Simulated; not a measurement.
# Valence photoemission of TiTe₂: which shell makes which peak

TiTe₂, trigonal, space group P3̄m1 (No. 164), with a = 3.777 Å and c = 6.498 Å. A PBEsol calculation by the program (a plane-wave cutoff of 420 eV and 12 × 12 × 4 k-points); the density of states was taken on 18 × 18 × 8 k-points. Each shell's density of states is weighted with its atomic cross section and broadened (Gaussian of 0.1 eV, Lorentzian of 0.2 eV growing by 0.03 eV per eV of depth).

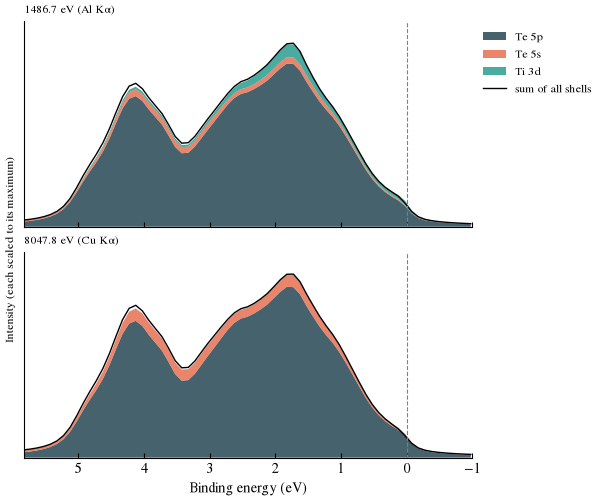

At 1486.7 eV the plotted intensity is mainly Te 5p (90 %). At 8047.8 eV the plotted intensity is nearly all Te 5p (91 %). Between 1486.7 and 8047.8 eV the cross section per electron falls by a factor of 44 for Te 5p and of 25 for Te 5s. Another strong line lies outside the plot: Te 5s at 10.6 eV.

Kohn–Sham levels stand in for ionisation energies here, which is an approximation. By the usual oxidation states every shell is full or empty here, so PBEsol may have closed a gap that the real material has. Spin–orbit coupling is left out; with Te it would split and shift some states.

The run (SCF, bands and DOS, PBEsol, TiTe2, 3 atoms, k-mesh 12×12×4, cutoff 420 eV, dense mesh 18×18×8) took 20 s on 2 threads of Arm Neoverse V1, shared host.
